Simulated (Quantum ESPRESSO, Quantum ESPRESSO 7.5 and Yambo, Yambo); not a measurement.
# BaO2 (Cmmm): bands and cutoff in G0W0 with Yambo

Aim: raise bands and screening cutoff together for BaO2 (Cmmm) and follow gap.

Method: LDA and many-body steps on it, plane waves, in Quantum ESPRESSO 7.5 and Yambo 5.3.0.

## Step 1: Starting point

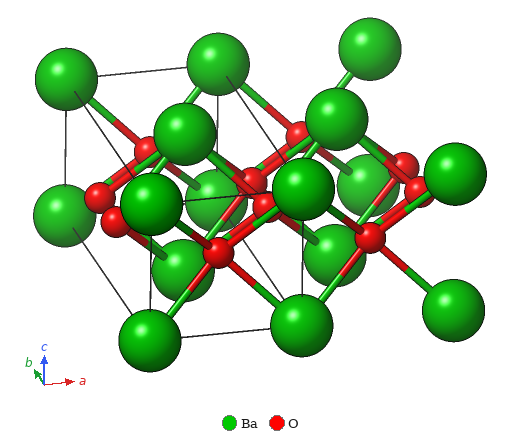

The starting structure, seen slightly off an axis (barium green, oxygen red). 2×1×1 cells are drawn. This picture shows the conventional cell, with its axes. Some periodic images of atoms are drawn too.

The cell and positions are those that the Materials Project relaxed with its own functionals (PBE, PBE+U or r2SCAN), kept fixed. Spin-orbit coupling is left out unless a step names it.

## Step 2: Empty states on the mesh, 4×4×4 mesh, 178 bands

This step: Quantum ESPRESSO 7.5; DFT, LDA, plane waves, norm-conserving pseudopotentials.

The sums over transitions need many empty states on a uniform mesh; this step solves for them.

File pw.in:

```
&control
  calculation = 'nscf'
  prefix = 'x'
  outdir = 'o'
  pseudo_dir = 'pseudo'
/
&system
  ibrav = 0
  nat = 3
  ntyp = 2
  ecutwfc = 72.0
  nbnd = 178
  force_symmorphic = .true.
/
&electrons
  conv_thr = 1e-9
  electron_maxstep = 80
  diago_full_acc = .true.
  diago_thr_init = 5e-6
/
ATOMIC_SPECIES
  Ba 137.33 Ba.upf
  O 15.999 O.upf
CELL_PARAMETERS angstrom
  1.9377000000 -3.9604690000 0.0000000000
  1.9377000000 3.9604690000 0.0000000000
  0.0000000000 0.0000000000 3.6637400000
ATOMIC_POSITIONS crystal
  Ba 0.0000000000 0.0000000000 0.0000000000
  O 0.4038530000 0.5961470000 0.5000000000
  O 0.5961470000 0.4038530000 0.5000000000
K_POINTS automatic
  4 4 4 0 0 0
```

Started as:

```
$ OMP_NUM_THREADS=1 mpirun -n 4 pw.x -nk 4 -in pw.in > pw.out
```

The log of the run:

```text
Program PWSCF v.7.5 starts

     This program is part of the open-source Quantum ESPRESSO suite
     for quantum simulation of materials; please cite
         "P. Giannozzi et al., J. Phys.:Condens. Matter 21 395502 (2009);
         "P. Giannozzi et al., J. Phys.:Condens. Matter 29 465901 (2017);
         "P. Giannozzi et al., J. Chem. Phys. 152 154105 (2020);
     in publications or presentations arising from this work. More details at

     Atomic positions and unit cell read from directory:
     o/x.save/

     Message from routine setup:
[...]
k = 0.0000 0.0000-0.6017 (  3898 PWs)   bands (ev):

[...]
62.9409  63.5129  64.3053  65.2360  65.2909  65.3800  66.2584  66.2675
     [... 11 further rows ...]
   111.7507 112.0810 114.1672 114.3990 117.3265 117.3958 117.5737 117.7709
   118.0122 118.0408

          k = 0.2844 0.1392 0.0000 (  3932 PWs)   bands (ev):

     [... further k-points ...]

     highest occupied, lowest unoccupied level (ev):     6.9555    9.1631

     XML data file, pseudopotentials, collected wavefunctions

=------------------------------------------------------------------------------=
   JOB DONE.
=------------------------------------------------------------------------------=
```

Wall time 33 s (4 MPI ranks of Arm Neoverse V2, shared host); peak memory 0.45 GiB.

Numbers from this step:

| Quantity | Value |
| --- | --- |
| gap | 2.208 eV |
| k of the valence top | -0.5, -0.5, -0.5 |
| k of the conduction bottom | 0, 0, 0 |
| least direct gap | 2.353 eV |
| k points computed | 21 |
| lowest point of the top converged band, above the valence top | 109.2004 eV |

On this mesh the gap is 2.208 eV.

The density comes from a self-consistent run that is not shown.

## Step 3: Conversion and set-up

This step: Yambo 5.3.0; conversion and set-up on LDA, plane waves, norm-conserving pseudopotentials.

The states are converted to the many-body program's format and the q mesh is built.

Started as:

```
$ (cd o/x.save; p2y > p2y.log; mv SAVE ../..); yambo > setup.log
```

The log of the run:

```text
 Yambo, version 5.3.0

 [02] CORE Variables Setup
 =========================

  [02.01] Unit cells
  ==================

  Cell kind             :  FC-ORTHOROMBIC (b<a)
  Atoms in the cell     :  Ba  O
  number of Ba atoms    :  1
  number of O  atoms    :  2

  List of atomic masses
  Mass of Ba    :  137.3300
  Mass of O     :  15.99900

  List of atomic coordinates    : [cc]
  Ba1       :  0.000000  0.000000  0.000000  order 1
  O1       :  3.661722  1.439167  3.461733  order 2
  O2       :  3.661722 -1.439167  3.461733  order 3

[...]
rlu = crystal or reduced units; cc = cartesian coordinates; iku = interal k-units

 Q [ 1]         [rlu]:  0.000000  0.000000  0.000000
 Q [ 2]         [rlu]:  0.000000  0.000000  0.250000
 Q [ 3]         [rlu]:  0.000000  0.000000 -0.500000
[...]
Q [ 8]         [rlu]:  0.62783E-16 -0.50000      0.25000
 Q [ 9]         [rlu]:  0.62783E-16 -0.50000     -0.50000
 Q [10]         [rlu]:  0.250000  0.250000  0.000000
     [... 9 further rows ...]
 Q [20]         [rlu]:  0.500000 -0.500000  0.250000
 Q [21]         [rlu]:  0.500000 -0.500000  0.500000

  [03.01] X indexes
  =================

   [03.01.01] Sigma indexes
   ========================

 [06] Game Over & Game summary
```

## Step 4: 31 bands, 61.2 eV

Now the one-shot GW correction: screening in the RPA, then the self-energy of the levels asked for.

This step: G0W0 on LDA, plane waves, norm-conserving pseudopotentials.

File gw1.in:

```
HF_and_locXC
gw0
dyson
ppa
em1d
rim_cut
RandQpts= 1000000
RandGvec= 1 RL
EXXRLvcs= 72 Ry
VXCRLvcs= 288 Ry
Chimod= "HARTREE"
% BndsRnXp
 1 | 31 |
%
NGsBlkXp= 4.5 Ry
% LongDrXp
 1 | 1 | 1 |
%
% GbndRnge
 1 | 31 |
%
DysSolver= "n"
ExtendOut
PPAPntXp= 27.21138 eV
% QPkrange
 21 | 21 | 10 | 13 |
 1 | 1 | 10 | 13 |
%
```

Started as:

```
$ OMP_NUM_THREADS=1 mpirun -n 4 yambo -F gw1.in -J gw1 -C gw1 > gw1.log
```

The log of the run:

```text
 Yambo, version 5.3.0

 [02] CORE Variables Setup
 =========================

  [... cell, symmetries and grids as in the set-up ...]

  [02.05] Energies & Occupations
  ==============================

  [X] === General ===
  [X] Electronic Temperature                        :  0.000000  0.000000 [eV K]
  [X] Bosonic    Temperature                        :  0.000000  0.000000 [eV K]
  [X] Finite Temperature mode                       : no
  [X] El. density                                   :  0.39123E+24 [cm-3]
  [X] Fermi Level                                   :  6.955501 [eV]

  [X] === Gaps and Widths ===
  [X] Conduction Band Min                           :  2.207563 [eV]
  [X] Valence Band Max                              :  0.000000 [eV]
  [X] Filled Bands                                  :  11
  [X] Empty Bands                                   :   12  178
  [X] Direct Gap                                    :  2.352642 [eV]
  [X] Direct Gap localized at k                     :  1
  [X] Indirect Gap                                  :  2.207563 [eV]
  [X] Indirect Gap between kpts                     :  21   1
  [X] Last valence band width                       :  1.303748 [eV]
  [X] 1st conduction band width                     :  1.787294 [eV]

 [03] Transferred momenta grid and indexing
 ==========================================

 IBZ Q-points                                      :  21
 BZ  Q-points                                      :   64

 K/Q-points units:
 rlu = crystal or reduced units; cc = cartesian coordinates; iku = interal k-units

 Q [ 1]         [rlu]:  0.000000  0.000000  0.000000
 Q [ 2]         [rlu]:  0.000000  0.000000  0.250000
 Q [ 3]         [rlu]:  0.000000  0.000000 -0.500000
 Q [ 4]         [rlu]: -0.31392E-16  0.25000       0.0000
 Q [ 5]         [rlu]: -0.31392E-16  0.25000      0.25000
 Q [ 6]         [rlu]: -0.31392E-16  0.25000     -0.50000
 Q [ 7]         [rlu]:  0.62783E-16 -0.50000       0.0000
 Q [ 8]         [rlu]:  0.62783E-16 -0.50000      0.25000
 Q [ 9]         [rlu]:  0.62783E-16 -0.50000     -0.50000
 Q [10]         [rlu]:  0.250000  0.250000  0.000000
     [... 9 further rows ...]
 Q [20]         [rlu]:  0.500000 -0.500000  0.250000
 Q [21]         [rlu]:  0.500000 -0.500000  0.500000

 [04] Coloumb potential Random Integration (RIM)
 ===============================================

  [04.01] RIM initialization
  ==========================

  * Diagonal components only detected *

  8 x (sBL volume)        :  0.081708 [a.u.]
  sBZ random points       :  1000000
  Points outside the sBZ  :   7992931
  RL volume               :  0.653665 [a.u.]
  Integrated volume       :  0.654243 [a.u.]

  [04.02] RIM integrals
  =====================

  Gamma point sphere radius             :  0.078712 [a.u.]
  Points outside the sphere             :   799693
  [Int_sBZ(q=0) 1/q^2]*(Vol_sBZ)^(-1/3) =:  7.701057
                                 should be <:  7.795600

  Summary of Coulomb integrals for non-metallic bands |Q|[au] RIM/Bare

  Q [1] 0.100000E-4 0.987872 * Q [16] 0.209882 1.014117
  Q [2] 0.226880 1.080104 * Q [4] 0.238784 1.065053
  Q [17] 0.309071 1.046250 * Q [5] 0.329382 1.054537
  Q [13] 0.380944 1.016938 * Q [19] 0.419763 1.007319
  Q [10] 0.428977 1.025008 * Q [14] 0.443388 1.019315
  Q [3] 0.453760 1.026040 * Q [20] 0.477154 1.011734
  Q [7] 0.477569 1.018119 * Q [11] 0.485280 1.022636
  Q [18] 0.499949 1.020148 * Q [6] 0.512754 1.021293
  Q [8] 0.528722 1.017143 * Q [15] 0.592467 1.013546
  Q [21] 0.618142 1.010835 * Q [12] 0.624436 1.014676
  Q [9] 0.658764 1.012311

 [05] Dipoles
 ============

  [05.01] Setup: observables and procedures
  =========================================

 [06] Dynamic Dielectric Matrix (PPA)
 ====================================

 [WR./gw1//ndb.pp]---------------------------------------------------------------
  Brillouin Zone Q/K grids (IBZ/BZ)                :   21   64   21   64
  RL vectors                                       :   5301 [WF]
[...]
wavefunctions                                    : Slater exchange(X)+Perdew & Wang(C)
  Global Gauge                                     : length
  X matrix size                                    :   63
  X band range                                     :   1  31
  X e/h energy range                               : -1.000000 -1.000000 [eV]
  X Time ordering                                  : R
  X Hxc Kernel                                     : HARTREE
  X Drude frequency                                :  0.000000  0.000000
  X poles                                          :  100.0000 [o/o]
  RL vectors in the sum                            :   5301
  [r,Vnl] included                                 : yes
  Field direction                                  :  0.577350E-5  0.577350E-5  0.577350E-5
  BZ energy Double Grid                            : no
  BZ energy DbGd points                            : 0
  BZ Q point size factor                           : -1.000000
  X Optical Averaged directions                    : none

 [07] Local Exchange-Correlation + Non-Local Fock
 ================================================

 [VXC] Plane waves :  31347
 [EXS] Plane waves :   3923

 QP @ state[ 1 ] K range:  1  1
 QP @ state[ 1 ] b range:  10  13
 QP @ state[ 2 ] K range:  21  21
 QP @ state[ 2 ] b range:  10  13

 [xc] Functional : Slater exchange(X)+Perdew & Wang(C)
 [xc] LIBXC used to calculate xc functional
  PP Number of Atomic Species                      :  2
  NLCC RL compoments                               :  31347
  PP Number of Atomic Species                      :  2
  NLCC RL compoments                               :  31347

 [xc] E_xc :  -10.51390 [Ha]
      E_xc :  -21.02779 [Ry]

  Local XC kind (lXC) : Slater exchange(X)+Perdew & Wang(C)
  Non-Local XC kind (nlXC) : Hartree-Fock

  Corrections @ K [1] :  [eV]
 <10|nlXC|10> = -23.46799  0.23744E-17 <10|lXC|10> = -17.79761 -0.24684E-23
 <11|nlXC|11> = -25.06547  0.14250E-16 <11|lXC|11> = -19.42509 -0.40208E-24
 <12|nlXC|12> = -4.620770  0.27387E-17 <12|lXC|12> = -9.535905 -0.37763E-15
 <13|nlXC|13> = -5.280546 -0.68044E-18 <13|lXC|13> = -10.26605 -0.20680E-23

  Corrections @ K [21] :  [eV]
 <10|nlXC|10> = -23.72461 -0.11450E-16 <10|lXC|10> = -18.20142 -0.47204E-16
 <11|nlXC|11> = -25.37043  0.88578E-17 <11|lXC|11> = -19.71701  0.49538E-25
 <12|nlXC|12> = -8.897261  0.64866E-18 <12|lXC|12> = -14.24977 -0.28323E-15
 <13|nlXC|13> = -9.159652 -0.13648E-17 <13|lXC|13> = -15.65216  0.47204E-15

  [07.01] Hartree-Fock occupations report
  =======================================

  [Hartree-Fock] === General ===
  [Hartree-Fock] Electronic Temperature             :  0.000000  0.000000 [eV K]
  [Hartree-Fock] Bosonic    Temperature             :  0.000000  0.000000 [eV K]
  [Hartree-Fock] Finite Temperature mode            : no
  [Hartree-Fock] El. density                        :  0.39123E+24 [cm-3]
  [Hartree-Fock] Fermi Level                        :  6.955501 [eV]

  [Hartree-Fock] === Gaps and Widths ===
  [Hartree-Fock] Conduction Band Min                :  2.328973 [eV]
  [Hartree-Fock] Valence Band Max                   : -0.110194 [eV]
  [Hartree-Fock] Filled Bands                       :  11
  [Hartree-Fock] Empty Bands                        :   12  178
  [Hartree-Fock] Direct Gap                         :  2.631655 [eV]
  [Hartree-Fock] Direct Gap localized at k          :  19
  [Hartree-Fock] Indirect Gap                       :  2.439168 [eV]
  [Hartree-Fock] Indirect Gap between kpts          :  20  16
  [Hartree-Fock] Last valence band width            :  5.675259 [eV]
  [Hartree-Fock] 1st conduction band width          :  5.481711 [eV]

 [08] Dyson equation: Newton solver
 ==================================

  [08.01] G0W0 (W PPA)
  ====================

  [  GW  ] Bands range     :   1  31
  [GW/PPA] G damping       :  0.100000 [eV]

  QP @ state[ 1 ] K range:  1  1
  QP @ state[ 1 ] b range:  10  13
  QP @ state[ 2 ] K range:  21  21
  QP @ state[ 2 ] b range:  10  13

   Sc/G bands                                       :   1  31
   Sc/G damping                                     :  0.100000 ev
   Sc bands terminator                              : no
   Sx RL components                                 :   3923

   QP @ state[ 1 ] K range                          :  1  1
   QP @ state[ 1 ] b range                          :  10  13
   QP @ state[ 2 ] K range                          :  21  21
   QP @ state[ 2 ] b range                          :  10  13
   GF energies kind                                 : Slater exchange(X)+Perdew & Wang(C)
   GF WF`s kind                                     : Slater exchange(X)+Perdew & Wang(C)
   Xs energies kind                                 : Slater exchange(X)+Perdew & Wang(C)
   Xs WF`s kind                                     : Slater exchange(X)+Perdew & Wang(C)

 [11] Game Over & Game summary
```

Numbers from this step:

| Property | Result |
| --- | --- |
| G0W0 gap on the points computed | 4.353 eV |
| starting gap on the mesh | 2.208 eV |
| k of the valence top | -0.5, -0.5, -0.5 |
| k of the conduction bottom | 0, 0, 0 |
| least direct G0W0 gap on the computed points | 4.582 eV |
| Z at the valence top | 0.7795 |
| Z at the conduction bottom | 0.8601 |

The gap on the mesh goes from 2.21 eV to 4.35 eV, a correction of +2.15 eV.

(Continued in part 2 of 2.)

[Paths, hosts, dates, memory and timing lines, banners, echoed tables and standing remarks are left out of the program output.]

[Logs are printed without paths, hosts, clocks, repeated set-up lines and the standing remarks that a program may print on its own settings, such as how far it seeks lower states.]

[Runs of the session that timed out or met a known fault of the program may be left out.]

[Hosts, paths, dates, database ids (printed as entryN), source tags and the programs' standing remarks are cut or masked in the printed files.]
